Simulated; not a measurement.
# CH₄BNO: one molecule under many settings, part 2 of 2

Gaussian basis; the settings change from run to run. The steps go on from the part before.

### Step 7. wB97M-V/def2-SVPD

Options: charge +1, multiplicity 2, finite nuclei, a point charge of -1.00 e beside it.

File in.yaml:

```yaml
crystal:
  periodic: [false, false, false]
  atoms:
    - {symbol: B, position_ang: [-0.537680, 0.681787, -0.717999]}
    - {symbol: N, position_ang: [-0.005943, 0.570207, 0.579730]}
    - {symbol: C, position_ang: [0.399850, -0.763919, 0.196457]}
    - {symbol: O, position_ang: [-0.155680, -0.603671, -1.114450]}
    - {symbol: H, position_ang: [-1.114084, 1.512858, -1.342060]}
    - {symbol: H, position_ang: [0.117805, 1.049084, 1.448959]}
    - {symbol: H, position_ang: [-0.093240, -1.575607, 0.740752]}
    - {symbol: H, position_ang: [1.481272, -0.927738, 0.152709]}
basis:
  gaussian: {orbitals: def2-SVPD, nuclear_model: gaussian, point_charges: [{charge: -1.00, position_ang: [5.828, 0.862, 0.884]}]}
total_charge: 1
magnetization: {spin_polarized: true, initial_magnetization: 1}
hamiltonian: {xc: {name: wB97M-V}}
output: {forces: true}
```

On the command line:

```bash
$ dft run in.yaml --threads 2 --pin off --events-out ev --progress --plain --max-ram 4352MiB
```

Standard output:

```text
Functional definition: wB97M-V
  name "wB97M-V"
  cite "Mardirossian & Head-Gordon, J. Chem. Phys. 144, 214110 (2016) doi:10.1063/1.4952647"
  cite "Becke, J. Chem. Phys. 107, 8554 (1997) doi:10.1063/1.475007"
  cite "Vydrov & Van Voorhis, J. Chem. Phys. 133, 244103 (2010) doi:10.1063/1.3521275"
  # Of w^i u^j: cxij and so on, Table III.
  parameter omega = 0.3/bohr
  parameter cx = 0.15
  parameter cx01 = 1.007
  parameter cx10 = 0.259
  parameter css00 = 0.443
  parameter css04 = -1.437
  parameter css10 = -4.535
  parameter css20 = -3.390
  parameter css43 = 4.278
  parameter cos00 = 1.000
  parameter cos10 = 1.358
  parameter cos20 = 2.924
  parameter cos21 = -8.812
  parameter cos60 = -1.390
  parameter cos61 = 9.142
  parameter b = 6.0
  parameter c = 0.01
  gx(w, u) = 1 - cx + cx01*u + cx10*w
  gss(w, u) = css00 + css04*u^4 + css10*w + css20*w^2 + css43*w^4*u^3
  gos(w, u) = cos00 + cos10*w + (cos20 + cos21*u)*w^2 + (cos60 + cos61*u)*w^6
  exchange = spin_sum(e_x_unif_sr(omega)*gx(b97_w, b97_u_x)) + cx*exact_x_sr(omega) + exact_x_lr(omega)
  correlation = spin_sum(e_c_pw_mod_same_spin*gss(b97_w, b97_u_same))
      + integral(e_c_pw_mod_opposite_spin*gos(b97_w_opposite, b97_u_opposite)) + vv10(b, c)
944 factors; their error is unknown
380 factors; integrals over basis functions are off by at most 1.2e-5 eV
mean field evaluation 1: about -5293.6883 eV, gradient 4.8e1 eV
mean field evaluation 2: about -5292.0815 eV, gradient 5.5e1 eV
mean field evaluation 4: about -5302.7836 eV, gradient 2.8e0 eV
mean field evaluation 8: about -5302.9731 eV, gradient 4.7e-1 eV
mean field evaluation 16: about -5302.9582 eV, gradient 8.7e-3 eV
mean field -5302.95816441 eV, -194.8801180679 hartree, gradient 4.5e-5 eV, S^2 0.756018; 2 other end points of the search recorded, 0 dependent functions left out
the calculation of the forces begins
reference -5302.95821707 eV, -194.8801200033 hartree; 15, 14 occupied and 100, 101 virtual orbitals, 944 factors
Total energy: -5302.95821707 eV, -194.8801200033 hartree
Atom 0 at    -0.537680     0.681787    -0.717999 Å, force    -1.537746    -0.241874    -4.859474 eV/Å
Atom 1 at    -0.005943     0.570207     0.579730 Å, force     1.363623    -1.356306     2.127379 eV/Å
Atom 2 at     0.399850    -0.763919     0.196457 Å, force     0.607417    -1.070997     0.113455 eV/Å
Atom 3 at    -0.155680    -0.603671    -1.114450 Å, force    -0.722470     2.006399     0.565340 eV/Å
Atom 4 at    -1.114084     1.512858    -1.342060 Å, force     0.116376    -0.078401     0.299980 eV/Å
Atom 5 at     0.117805     1.049084     1.448959 Å, force     0.234846     0.639898     0.999278 eV/Å
Atom 6 at    -0.093240    -1.575607     0.740752 Å, force    -0.076379    -0.013202     0.455765 eV/Å
Atom 7 at     1.481272    -0.927738     0.152709 Å, force     0.448658     0.178357     0.323396 eV/Å
Dipole moment:     0.273141     0.333486     0.858859 e Å
```

It took 11 s on 2 threads of Arm Neoverse V2, shared host; peak memory 0.4 GiB.

Largest force 5.103 eV/Å, ⟨S²⟩ 0.756.

### Step 8. B97/def2-mTZVPP

This run has unrestricted orbitals, the search for lower states set to full.

in.yaml, as its differences from that of step 7:

```diff
@@ -12,6 +12,6 @@
 basis:
-  gaussian: {orbitals: def2-SVPD, nuclear_model: gaussian, point_charges: [{charge: -1.00, position_ang: [5.828, 0.862, 0.884]}]}
-total_charge: 1
-magnetization: {spin_polarized: true, initial_magnetization: 1}
-hamiltonian: {xc: {name: wB97M-V}}
+  gaussian: {orbitals: def2-mTZVPP}
+magnetization: {spin_polarized: true, initial_magnetization: 0}
+hamiltonian: {xc: {name: B97}}
+scf: {lower_state_search: full}
 output: {forces: true}
```

The command is unchanged.

Standard output:

```text
Functional definition: B97
  name "B97"
  cite "Becke, J. Chem. Phys. 107, 8554 (1997) doi:10.1063/1.475007"
  parameter cx = 0.1943
  parameter cx0 = 0.8094
  parameter cx1 = 0.5073
  parameter cx2 = 0.7481
  parameter css0 = 0.1737
  parameter css1 = 2.3487
  parameter css2 = -2.4868
  parameter cos0 = 0.9454
  parameter cos1 = 0.7471
  parameter cos2 = -4.5961
  exchange = spin_sum(e_x_unif_s*poly(b97_u_x, cx0, cx1, cx2)) + cx*exact_x
  correlation = spin_sum(e_c_pw_same_spin*poly(b97_u_same, css0, css1, css2))
      + integral(e_c_pw_opposite_spin*poly(b97_u_opposite, cos0, cos1, cos2))
895 factors; their error is unknown
mean field evaluation 1: about -5309.2019 eV, gradient 4.4e1 eV
mean field evaluation 2: about -5300.2723 eV, gradient 6.5e1 eV
mean field evaluation 4: about -5316.4726 eV, gradient 3.7e0 eV
mean field evaluation 8: about -5316.5192 eV, gradient 3.9e-2 eV
mean field evaluation 16: about -5309.1983 eV, gradient 4.4e1 eV
mean field -5316.51501329 eV, -195.3783230750 hartree, gradient 2.1e-5 eV, S^2 0.000000; 0 other end points of the search recorded, 0 dependent functions left out
the calculation of the forces begins
reference -5316.51503576 eV, -195.3783239009 hartree; 15, 15 occupied and 91, 91 virtual orbitals, 895 factors
Total energy: -5316.51503576 eV, -195.3783239009 hartree
Atom 0 at    -0.537680     0.681787    -0.717999 Å, force    -0.187954     0.266501    -0.208064 eV/Å
Atom 1 at    -0.005943     0.570207     0.579730 Å, force    -0.046771     0.305151     0.208327 eV/Å
Atom 2 at     0.399850    -0.763919     0.196457 Å, force     0.263954    -0.397920     0.267958 eV/Å
Atom 3 at    -0.155680    -0.603671    -1.114450 Å, force    -0.110470    -0.134837    -0.443887 eV/Å
Atom 4 at    -1.114084     1.512858    -1.342060 Å, force     0.021204    -0.027532     0.025831 eV/Å
Atom 5 at     0.117805     1.049084     1.448959 Å, force     0.015763     0.062509     0.113199 eV/Å
Atom 6 at    -0.093240    -1.575607     0.740752 Å, force    -0.028717    -0.057787     0.037245 eV/Å
Atom 7 at     1.481272    -0.927738     0.152709 Å, force     0.072990    -0.016083    -0.000609 eV/Å
Dipole moment:     0.161722     0.065116     0.508665 e Å
```

It took 5 s on 2 threads of Arm Neoverse V2, shared host; peak memory 0.28 GiB.

Largest force 0.548 eV/Å, dipole 2.58 D, ⟨S²⟩ 0.000.

### Step 9. CAM-B3LYP/6-31G

This run has D3(BJ) dispersion, high accuracy.

in.yaml, as its differences from that of step 8:

```diff
@@ -12,6 +12,4 @@
 basis:
-  gaussian: {orbitals: def2-mTZVPP}
-magnetization: {spin_polarized: true, initial_magnetization: 0}
-hamiltonian: {xc: {name: B97}}
-scf: {lower_state_search: full}
-output: {forces: true}
+  gaussian: {orbitals: 6-31G}
+hamiltonian: {xc: {name: CAM-B3LYP}, dispersion: d3bj}
+accuracy: high
```

Same command.

Standard output:

```text
Functional definition: CAM-B3LYP
  name "CAM-B3LYP"
  cite "Yanai, Tew & Handy, Chem. Phys. Lett. 393, 51 (2004) doi:10.1016/j.cplett.2004.06.011"
  cite "Iikura, Tsuneda, Yanai & Hirao, J. Chem. Phys. 115, 3540 (2001) doi:10.1063/1.1383587"
  cite "Becke, Phys. Rev. A 38, 3098 (1988) doi:10.1103/PhysRevA.38.3098"
  cite "Lee, Yang & Parr, Phys. Rev. B 37, 785 (1988) doi:10.1103/PhysRevB.37.785"
  cite "Vosko, Wilk & Nusair, Can. J. Phys. 58, 1200 (1980) doi:10.1139/p80-159"
  parameter alpha = 0.19
  parameter beta = 0.46
  parameter omega = 0.33/bohr
  parameter ac = 0.81
  # Exact exchange under (alpha + beta erf(omega r))/r, Becke's under what is left of 1/r.
  exchange = (1 - alpha - beta)*b88_x + beta*b88_x_sr(omega) + alpha*exact_x + beta*exact_x_lr(omega)
  correlation = (1 - ac)*vwn5_c + ac*lyp_c
1163 factors; integrals over basis functions are off by at most 3.6e-9 eV
308 factors; integrals over basis functions are off by at most 2.1e-9 eV
mean field evaluation 1: about -5307.4314 eV, gradient 4.8e1 eV
mean field evaluation 2: about -5306.2861 eV, gradient 5.5e1 eV
mean field evaluation 4: about -5311.7754 eV, gradient 2.6e0 eV
mean field evaluation 8: about -5311.7724 eV, gradient 7.6e-2 eV
mean field evaluation 16: about -5311.7724 eV, gradient 2.7e-6 eV
mean field -5311.77242730 eV, -195.2040362547 hartree, gradient 6.1e-8 eV, S^2 0.000000; 0 other end points of the search recorded, 0 dependent functions left out
reference -5311.77244256 eV, -195.2040368154 hartree; 15, 15 occupied and 29, 29 virtual orbitals, 1163 factors
Total energy: -5311.85563288 eV, -195.2070940034 hartree
```

Wall time 1.4 s (2 threads of Arm Neoverse V2, shared host).

### Step 10. wPBEh/aug-cc-pVTZ

Set apart from the defaults: relativity set to scalar, high accuracy.

in.yaml, as its differences from that of step 9:

```diff
@@ -12,4 +12,4 @@
 basis:
-  gaussian: {orbitals: 6-31G}
-hamiltonian: {xc: {name: CAM-B3LYP}, dispersion: d3bj}
+  gaussian: {orbitals: aug-cc-pVTZ}
+hamiltonian: {xc: {name: wPBEh}, pseudopotentials: {relativity: scalar}}
 accuracy: high
```

The command is unchanged.

Standard output:

```text
Functional definition: wPBEh
  name "wPBEh"
  cite "Heyd, Scuseria & Ernzerhof, J. Chem. Phys. 118, 8207 (2003) doi:10.1063/1.1564060"
  cite "Krukau, Vydrov, Izmaylov & Scuseria, J. Chem. Phys. 125, 224106 (2006) doi:10.1063/1.2404663"
  cite "Heyd & Scuseria, J. Chem. Phys. 120, 7274 (2004) doi:10.1063/1.1668634"
  cite "Ernzerhof & Perdew, J. Chem. Phys. 109, 3313 (1998) doi:10.1063/1.476928"
  cite "Perdew, Burke & Ernzerhof, Phys. Rev. Lett. 77, 3865 (1996) doi:10.1103/PhysRevLett.77.3865"
  parent pbe
  parameter a = 0.25
  parameter omega = 0.11/bohr
  exchange = wpbe_x - a*pbe_x_sr(omega) + a*exact_x_sr(omega)
  correlation = pbe_c
4137 factors; integrals over basis functions are off by at most 2.9e-9 eV
146 factors; integrals over basis functions are off by at most 2.1e-9 eV
mean field evaluation 1: about -5307.1163 eV, gradient 6.5e1 eV
mean field evaluation 2: about -5294.7075 eV, gradient 1.0e2 eV
mean field evaluation 4: about -5315.3212 eV, gradient 4.8e0 eV
mean field evaluation 8: about -5315.3633 eV, gradient 8.2e-2 eV
mean field evaluation 16: about -5315.3633 eV, gradient 1.5e-6 eV
mean field -5315.36331684 eV, -195.3359990112 hartree, gradient 2.0e-8 eV, S^2 0.000000; 0 other end points of the search recorded, 0 dependent functions left out
reference -5315.36332228 eV, -195.3359992111 hartree; 15, 15 occupied and 261, 261 virtual orbitals, 4137 factors
Total energy: -5315.36332228 eV, -195.3359992111 hartree
Relativity: scalar
```

Run time: 26 s. Hardware: 2 threads of Arm Neoverse V2, shared host; peak memory 2.2 GiB.

### Step 11. The runs in one table

| level | charge | multiplicity | geometry | functions | energy (eV) | time |
| --- | --- | --- | --- | --- | --- | --- |
| r2SCAN50/STO-3G | 0 | 1 | shaken | 24 | -5238.917 | 0.9 s |
| PBE-QIDH/6-31G* | 0 | 1 | relaxed | 68 | -5307.761 | 1.9 s |
| CAM-B3LYP/def2-mTZVPP | 0 | 1 | relaxed | 106 | -5315.916 | 1.1 s |
| r2SCAN0/def2-SVP | 0 | 1 | relaxed | 76 | -5308.741 | 1.6 s |
| PBEsol/6-31G | 0 | 1 | relaxed | 44 | -5287.330 | 0.5 s |
| wB97M-V/def2-SVPD | 1 | 2 | relaxed, point charge | 115 | -5302.958 | 11 s |
| B97/def2-mTZVPP | 0 | 1 | relaxed | 106 | -5316.515 | 5 s |
| CAM-B3LYP/6-31G | 0 | 1 | relaxed | 44 | -5311.856 | 1.4 s |
| wPBEh/aug-cc-pVTZ | 0 | 1 | relaxed | 276 | -5315.363 | 26 s |

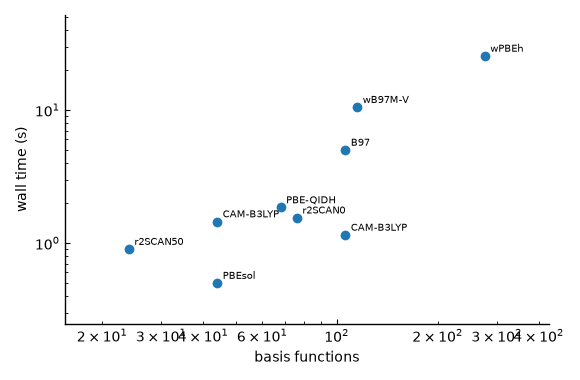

Wall time against the number of basis functions (shared host).

### Step 12. What came out

The summary covers parts 1 to 2.

| quantity | value |
| --- | --- |
| runs | 9 |
| quickest | PBEsol/6-31G, 0.5 s |
| slowest | wPBEh/aug-cc-pVTZ, 26 s |
| spread of total energies, same state and geometry | 29.2 eV |
| dipole, same state and geometry | 2.58 to 3.04 D |

In words: wPBEh/aug-cc-pVTZ took 51 times as long as PBEsol/6-31G. The jobs differ in tasks and options as well as level. The totals spread over 29 eV; they can't be compared across methods or bases. At the PBE0-D4/def2-TZVP geometry and in the same state, runs without warnings or point charges leave forces up to 2.27 eV/Å (PBEsol/6-31G), against 33.5 eV/Å where the atoms were moved. At that geometry and state the dipole changes by 18 % between the lowest and highest value.
